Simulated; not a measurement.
**C: geometry relaxation (part 1 of 2)**

C (slab, 9 atoms in the cell), computed with DFT PBEsol, scalar-relativistic, plane waves, PAW, no spin polarisation.

The structure derives from a Materials Project entry. The input holds or restrains some coordinates. Forces given for the steps count only the free coordinates. It belongs to a series of runs on one base structure; here: C over the place (0/6, 3/6) of the surface cell, its height relaxed. Figures and captions count atoms from 1; the log counts them from 0 in places.

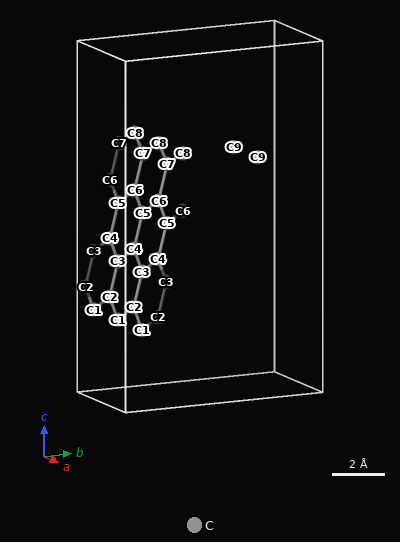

Figure 1. The input geometry (ball-and-stick view of the 2 × 1 repeat of the cell, with the vacuum cut short, seen slightly off an axis; neighbours outside the cell are drawn fainter; atoms are numbered from 1 in the order of the input). An atom can appear more than once, as a periodic image.

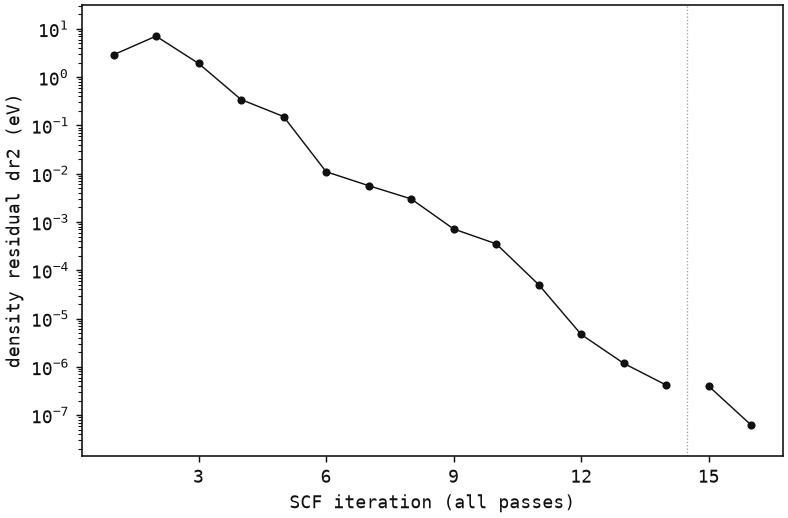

Figure 2. Convergence of the self-consistent field: density residual dr2 against the SCF iteration. The dotted lines part the SCF passes of the relaxation: geometry steps, rejected trials and re-solves on a re-selected basis. The passes take 14 and 2 iterations.

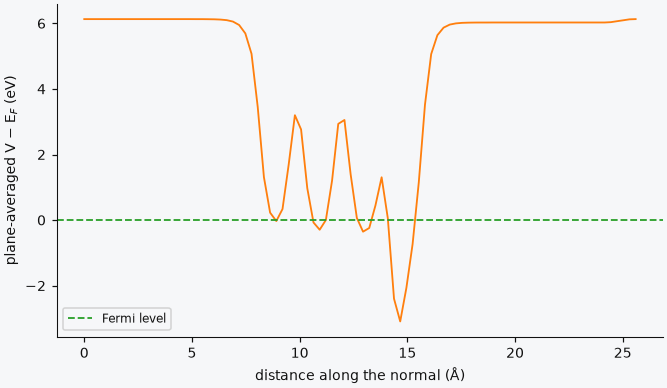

Figure 3. Plane average of the electrostatic potential energy of an electron across the cell, from the Fermi level. The vacuum level lies 6.03 eV above the Fermi level on the upper side and 6.13 eV on the lower.

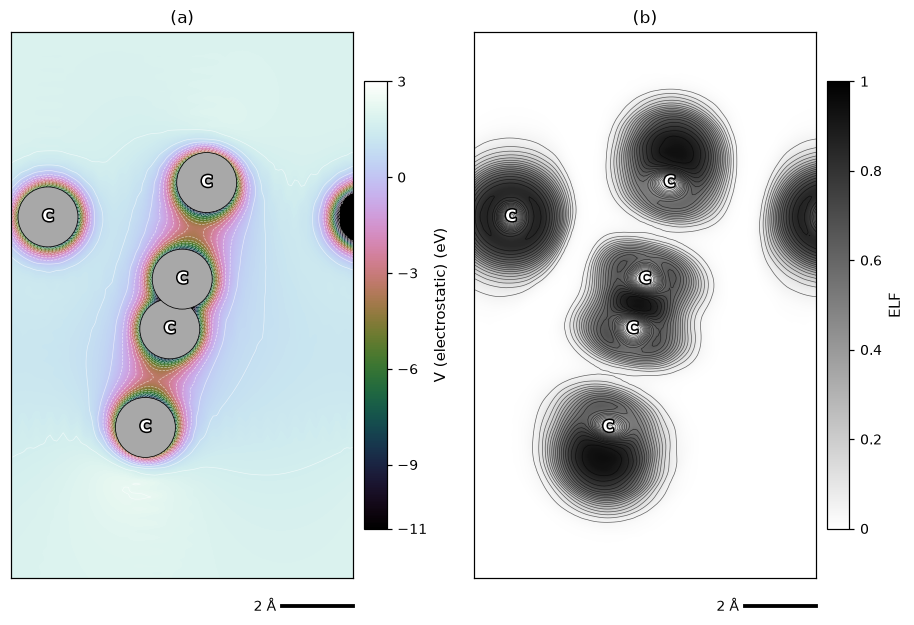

Figure 4. (a) electrostatic potential energy of an electron; (b) ELF on the (100) plane of the calculation cell, a cut from vacuum to vacuum. Grey discs, where drawn, cover atomic cores. C–C (1.43 Å): the ELF peaks at about 0.95 between the atoms, which marks a covalent bond. In a PAW calculation such maps are meaningful between the atoms, not at the nuclei.

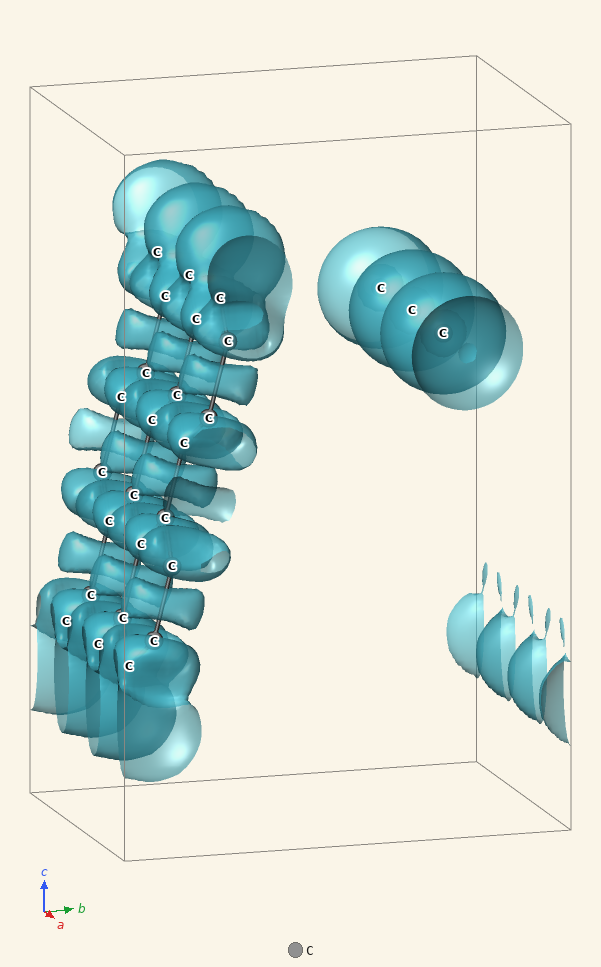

Figure 5. Isosurface of the electron localisation function at 0.7 (cyan), seen slightly off an axis. Core shells and regions of very low density are left out. Sticks mark near contacts. C–C (1.42 Å): the ELF peaks at about 0.95 between the atoms (a covalent bond).

The input and output of the run follow.

**The input**
```yaml
crystal:
  lattice:
    - [2.4588140226, 0.0, 0.0]
    - [-1.2294070113, 8.7848638378, 0.0]
    - [0.0, 0.0, 25.8863084286]
  atoms:
    - { symbol: C, position: [0.039169795, 0.0783395899, 0.3283589092] }
    - { symbol: C, position: [0.5489622436, 0.0979244873, 0.3549610354] }
    - { symbol: C, position: [0.5685471411, 0.1370942823, 0.4081652878] }
    - { symbol: C, position: [0.0783395899, 0.1566791797, 0.4347674139] }
    - { symbol: C, position: [0.0983391528, 0.1966795219, 0.4884477367] }
    - { symbol: C, position: [0.6080958882, 0.2161929013, 0.5144630978] }
    - { symbol: C, position: [0.6288531168, 0.2577114228, 0.5695621573] }
    - { symbol: C, position: [0.1376152981, 0.275236241, 0.5927073799] }
    - { symbol: C, position: [0.1376152981, 0.775236241, 0.5556221384] }
basis:
  ecutwfc: 420
kpoints:
  mp_grid: { grid: [12, 4, 1] }
hamiltonian:
  xc: pbesol
scf:
  occupations: { method: gaussian, width: 0.1 }
output:
  forces: true
  eigenvalues: true
  write_density: true
  write_potential: true
  elf: true
  volumetric_format: npy
relax:
  adjacent_minimum: "off"
  f_tol: 0.02
  max_steps: 25
  constraints: [{ sites: [0, 1, 2, 3, 4, 5, 6, 7] }, { site: 8, fix: xy }]
efield:
  axis: 3
  dipole_correction: true
  ramp_width: 0.04
```

Launched with:
```bash
dft run input.yaml --threads 2 --pin off --max-ram 5120MiB --backend cpu --events-out ev --progress --plain --runs-dir out
```

**Log**
```
Engine: dft, x86_64-unknown-linux-gnu
Pseudopotentials: kind: paw
Pseudopotential: C, paw, valence charge 4, recommended cutoff 420 eV (normal), C.paw
Functional definition: PBEsol
  exchange = pbesol_x
  correlation = pbesol_c
Crystal: 9 atoms, lattice volume = 559.153 Å³
Basis set: ecut = 420 eV, 10839 PW (Γ), exchange–correlation on 36×120×360 points (8 copies of the dense FFT grid, shifted against one another)
Bands: 27, of which v1, the nominal top of the filled ones, is band 18 counted from 1 (17 counted from 0)
Symmetry: 1 space group operations
Space group: P1 (ITA 1), of the structure as read, at distance tolerance 8.2e-5 Å
k-points: 26 of 48 (time reversal used)
Non-local potential: C, projectors of the file, l = 0: 2, l = 1: 2, l = 2: 1
PAW form: soft (Blöchl's): semilocal exchange-correlation on the pseudo side does not see the compensation charge
PAW frozen core: C, regenerated for the run's functional, and the local potential with it (the file was generated under x = pbe(κ = 0.804, μ = 0.2195149727645171), c = pbe(β = 0.06672455060314922))
PAW one-centre angular grid: C, 110 points (default); XC on 64 Gauss nodes
Initial density: superposition of atomic densities (neutral atoms: chi_scale 0, normalization atom), corrected by the library's trained network
Initial wavefunctions: pseudopotential atomic-orbital guess
Functional: x = pbesol(κ = 0.804, μ = 0.12345679012345678), c = pbesol(β = 0.046)
```

Timing: the PBEsol relaxation behind this (9 atoms in its input) took 92 s (wall time) on 2 threads of Intel Xeon at 2.5 GHz (Skylake/Cascade Lake), with a peak memory of 0.81 GiB. The host was shared, so the time is rough. The program was a development build.
